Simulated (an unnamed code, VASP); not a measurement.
## LaB6: VASP beside the unnamed code

Wanted: the spread between two codes on one cell, functional and k mesh.

Method: plane waves, with VASP 6.6.1 beside it; single point at PBE, in the unnamed code.

## 1. The starting structure

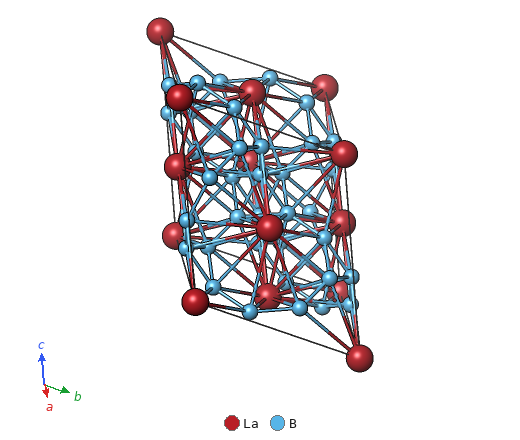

The starting structure, seen slightly off an axis (lanthanum red, boron blue). Some periodic images of atoms are drawn too.

## 2. The unnamed code: single point, PBE

The unnamed code runs on its default PAW (the set named soft_2) files.

With cell and atoms fixed, the geometry can't cause a difference; cores, projectors, grids and the points listed under the comparison can.

The input, input.yaml:

```yaml
crystal:
  lattice:
    - [-4.1540906477, 4.1540906477, 4.1540906477]
    - [4.1540906477, -4.1540906477, 4.1540906477]
    - [4.1540906477, 4.1540906477, -4.1540906477]
  atoms:
    - { symbol: La, position: [0.0, 0.0, 0.0] }
    - { symbol: La, position: [0.5, 0.5, 0.0] }
    - { symbol: La, position: [0.5, 0.0, 0.5] }
    - { symbol: La, position: [0.0, 0.5, 0.5] }
    - { symbol: B, position: [0.6501086223, 0.6501086223, 0.5] }
    - { symbol: B, position: [0.1501086223, 0.1501086223, 0.5] }
    - { symbol: B, position: [0.1501086223, 0.6501086223, 0.0] }
    - { symbol: B, position: [0.6501086223, 0.1501086223, 0.0] }
    - { symbol: B, position: [0.3498913777, 0.3498913777, 0.5] }
    - { symbol: B, position: [0.8498913777, 0.8498913777, 0.5] }
    - { symbol: B, position: [0.8498913777, 0.3498913777, 0.0] }
    - { symbol: B, position: [0.3498913777, 0.8498913777, 0.0] }
    - { symbol: B, position: [0.6501086223, 0.5, 0.6501086223] }
    - { symbol: B, position: [0.1501086223, 0.0, 0.6501086223] }
    - { symbol: B, position: [0.1501086223, 0.5, 0.1501086223] }
    - { symbol: B, position: [0.6501086223, 0.0, 0.1501086223] }
    - { symbol: B, position: [0.5, 0.6501086223, 0.6501086223] }
    - { symbol: B, position: [0.0, 0.1501086223, 0.6501086223] }
    - { symbol: B, position: [0.0, 0.6501086223, 0.1501086223] }
    - { symbol: B, position: [0.5, 0.1501086223, 0.1501086223] }
    - { symbol: B, position: [0.3498913777, 0.5, 0.3498913777] }
    - { symbol: B, position: [0.8498913777, 0.0, 0.3498913777] }
    - { symbol: B, position: [0.8498913777, 0.5, 0.8498913777] }
    - { symbol: B, position: [0.3498913777, 0.0, 0.8498913777] }
    - { symbol: B, position: [0.5, 0.3498913777, 0.3498913777] }
    - { symbol: B, position: [0.0, 0.8498913777, 0.3498913777] }
    - { symbol: B, position: [0.0, 0.3498913777, 0.8498913777] }
    - { symbol: B, position: [0.5, 0.8498913777, 0.8498913777] }
hamiltonian:
  xc: pbe
  pseudopotentials: { kind: paw }
kpoints:
  mp_grid: { grid: [4, 4, 4] }
scf:
  occupations: { method: methfessel_paxton, width: 0.2 }
  n_extra_bands: 11
output:
  forces: true
  stress: true
  eigenvalues: true
  write_density: true
  write_potential: true
  elf: true
  volumetric_format: npy
```

The run is started by

```bash
dft run input.yaml --threads 8 --pin off --max-ram 18432MiB --backend cpu --events-out ev --progress --plain --runs-dir out
```

Numbers of over 12 decimals in the logs are rounded to 6 here.

The program printed:

```text
scf.n_extra_bands = 11 over 58 filled bands (N_el = 116.0): the run solves 69 bands
Engine: dft, aarch64-unknown-linux-gnu
Pseudopotentials: kind: paw
Pseudopotential: La, paw, valence charge 11, recommended cutoff 420 eV (normal), La.paw
Pseudopotential: B, paw, valence charge 3, recommended cutoff 420 eV (normal), B.paw
Functional definition: PBE
  parameter kappa = 0.804
  parameter beta = 0.066725
  exchange = pbe_x(kappa = kappa, mu = beta*pi^2/3)
  correlation = pbe_c(beta = beta)
Crystal: 28 atoms, lattice volume = 286.740 Å³
Basis set: ecut = 420 eV, 5481 PW (Γ), exchange–correlation on 100×100×100 points (8 copies of the dense FFT grid, shifted against one another)
Bands: 69, of which v1, the nominal top of the filled ones, is band 58 counted from 1 (57 counted from 0)
Symmetry: 192 space group operations
Space group: Pm-3m (ITA 221), of the structure as read, at distance tolerance 6.6e-5 Å
k-points: 8 of 64
Non-local potential: La, projectors of the file, l = 0: 3, l = 1: 2, l = 2: 2, l = 3: 3
Non-local potential: B, projectors of the file, l = 0: 2, l = 1: 2, l = 2: 1
PAW form: soft (Blöchl's): semilocal exchange-correlation on the pseudo side does not see the compensation charge
PAW one-centre angular grid: La, 590 points (default); XC on 64 Gauss nodes
PAW one-centre angular grid: B, 110 points (default); XC on 64 Gauss nodes
Initial density: superposition of atomic densities (neutral atoms: chi_scale 0, normalization atom), corrected by the library's trained network
Initial wavefunctions: pseudopotential atomic-orbital guess
Functional: x = pbe(κ = 0.804, μ = 0.219515), c = pbe(β = 0.066725)
SCF iter   1: F=—  HF=-28757.880897 eV  |F-HF|=—  |Δ(HF+E_count)|=         —  Δρ=3.61e-3  dr2=3.66e-2  ethr=1.77e-3  ⟨swp⟩=5.2  Hψ=2619  notcnv=0
preconditioner: auto → Resta (q_TF=auto, 2.346 Å⁻¹)  ε∞=6.1  [insulator: Δε(μ)=0.136 eV  Ē_g=10.123 eV  σ=0.200 eV  W_gap=0.53  n_scr=54 (ndim 8)  ℏωp=22.8 eV  f_vac=0.000  D(μ)=7.46/eV (n_scr^D=54)  ε∞_Penn≈6.1]
SCF iter   2: F=—  HF=-28757.870605 eV  |F-HF|=—  |Δ(HF+E_count)|=   1.03e-2  S|Δr|=    0.00e0  Δρ=1.42e-3  dr2=4.69e-3  ethr=3.16e-5  ⟨swp⟩=2.5  Hψ=1180  notcnv=0  defer=18
SCF iter   3: F=—  HF=-28757.869851 eV  |F-HF|=—  |Δ(HF+E_count)|=   7.54e-4  S|Δr|=    0.00e0  Δρ=4.13e-4  dr2=4.50e-4  ethr=4.04e-6  ⟨swp⟩=2.1  Hψ=991  notcnv=0  defer=18
SCF iter   4: F=—  HF=-28757.869874 eV  |F-HF|=—  |Δ(HF+E_count)|=   2.30e-5  S|Δr|=    0.00e0  Δρ=5.97e-5  dr2=1.01e-5  ethr=3.88e-7  ⟨swp⟩=2.5  Hψ=911  notcnv=0  defer=18
SCF iter   5: F=—  HF=-28757.869740 eV  |F-HF|=—  |Δ(HF+E_count)|=   1.34e-4  S|Δr|=    0.00e0  Δρ=1.04e-5  dr2=3.72e-7  ethr=8.69e-9  ⟨swp⟩=2.4  Hψ=1015  notcnv=0  defer=18
SCF iter   6: F=-28757.869741 eV  HF=-28757.869741 eV  |F-HF|=3.24e-8  |Δ(HF+E_count)|=   1.89e-7  S|Δr|=    0.00e0  Δρ=3.15e-6  dr2=4.68e-8  ethr=8.62e-11  ⟨swp⟩=21.8  Hψ=4364  notcnv=0
SCF 1 converged in 6 iterations: F = -28757.869741 eV  dr2 = 4.68e-8
  greatest PAW one-centre occupation: 0.970 electrons in one spin orbital (limit 2), on the La atom at site 3 (counted from 0), in its partial waves of l = 0
SCF converged after 6 iterations
Stability not checked: this state was not tested for a lower state beside it, because cold or Methfessel-Paxton smearing, or corrected tetrahedra, fill the levels in a way that the test cannot read (fill_not_monotonic; see scf.lower_state_search)
Free energy (F): -28757.869741 eV
Harris-Foulkes:  -28757.869741 eV  (|F-HF|=3.24e-8)
Internal energy: -28757.846905 eV  (E = F + TS)
E sigma→0 (E₀):  -28757.864032 eV
Entropy (-TS):   -0.022836 eV (-0.816 meV/atom)
Fermi energy:    12.039831 eV
--- Per-component energies (eV) ---
  E_band       = 194.135400
  E_kinetic    = 1970.180284
  E_local      = -1548.576877  (includes V_loc(G=0)·N_el)
  E_nonlocal   = 664.430166
  E_hartree    = 477.971881
  E_xc         = -1340.543548
  E_vxc        = -1521.472191  (∫ρ·V_xc dr)
  E_paw        = -23559.246559  (= ΣΔE_a)
  E_vpaw       = -326.371930  (= ΣTr[D̂ρ^β])
  E_aug_tail   = -0.000067  (compensation charges beyond the density's cutoff)
  E_ewald      = -5422.062185
  E_smearing   = -0.022836  (= −TS)
  E_closure    = -0.000000  (closes the sum)
  Σ components = -28757.869741   (vs F -28757.869741, Δ=0.00e0)
--- Forces (eV/Å), atoms counted from 1 ---
  atom   1  La     0.00000000    -0.00000000    -0.00000000
  atom   2  La     0.00000000    -0.00000000     0.00000000
  atom   3  La     0.00000000    -0.00000000     0.00000000
  atom   4  La     0.00000000    -0.00000000     0.00000000
  atom   5  B     -0.00000000    -0.00000000    -0.02273261
  atom   6  B      0.00000000    -0.00000000    -0.02273261
  atom   7  B     -0.00000000    -0.00000000    -0.02273261
  atom   8  B      0.00000000    -0.00000000    -0.02273261
  atom   9  B     -0.00000000     0.00000000     0.02273261
  atom  10  B     -0.00000000     0.00000000     0.02273261
  atom  11  B     -0.00000000     0.00000000     0.02273261
  atom  12  B     -0.00000000     0.00000000     0.02273261
  atom  13  B     -0.00000000    -0.02273261     0.00000000
  atom  14  B     -0.00000000    -0.02273261     0.00000000
  atom  15  B     -0.00000000    -0.02273261     0.00000000
  atom  16  B     -0.00000000    -0.02273261     0.00000000
  atom  17  B     -0.02273261     0.00000000    -0.00000000
  atom  18  B     -0.02273261     0.00000000    -0.00000000
  atom  19  B     -0.02273261     0.00000000    -0.00000000
  atom  20  B     -0.02273261     0.00000000     0.00000000
  atom  21  B      0.00000000     0.02273261    -0.00000000
  atom  22  B      0.00000000     0.02273261    -0.00000000
  atom  23  B      0.00000000     0.02273261    -0.00000000
  atom  24  B      0.00000000     0.02273261    -0.00000000
  atom  25  B      0.02273261    -0.00000000     0.00000000
  atom  26  B      0.02273261    -0.00000000     0.00000000
  atom  27  B      0.02273261    -0.00000000     0.00000000
  atom  28  B      0.02273261    -0.00000000     0.00000000
  max |Σ_I F_I| component: 7.86e-17 eV/Å
--- Stress (GPa, compression-positive) ---
        0.173451       0.000000       0.000000
       -0.000000       0.173451       0.000000
        0.000000       0.000000       0.173451
  P = ⅓ Tr σ = 0.1735 GPa (1.735 kbar)
--- Band table (eV; the first three rows and the last of 8) ---
  k-point 0: bands = [... 54 lower, 10.2758, 10.2758, 12.3363, 12.3363, 12.3363, 13.1402, 13.1402, 13.1402, ... 7 higher]
  k-point 1: bands = [... 54 lower, 9.5376, 10.3017, 12.1138, 12.2228, 12.6209, 12.6525, 12.7625, 12.7625, ... 7 higher]
  k-point 2: bands = [... 54 lower, 9.7076, 9.7076, 12.0788, 12.0788, 12.2316, 12.2316, 12.5566, 12.5566, ... 7 higher]
  k-point 7: bands = [... 54 lower, 9.7384, 9.7384, 10.6540, 10.6540, 10.6540, 13.5641, 13.5641, 13.5641, ... 7 higher]
```

Wall time 6.2 s (8 threads of Arm Neoverse N1, shared host); peak memory 1.4 GiB; 41 s of CPU time.

The run ends at a pressure of 0.17 GPa, with forces up to 0.023 eV/Å.

[end of part 1 of 2]

[Lines on the potential files, build, host, timing and source positions are cut from VASP's logs without a mark.]

[Logs are printed without paths, hosts, clocks, repeated set-up lines and the standing remarks that a program may print on its own settings, such as how far it seeks lower states.]

[Hosts, paths, dates, database ids (printed as entryN), source tags and the programs' standing remarks are cut or masked in the printed files.]
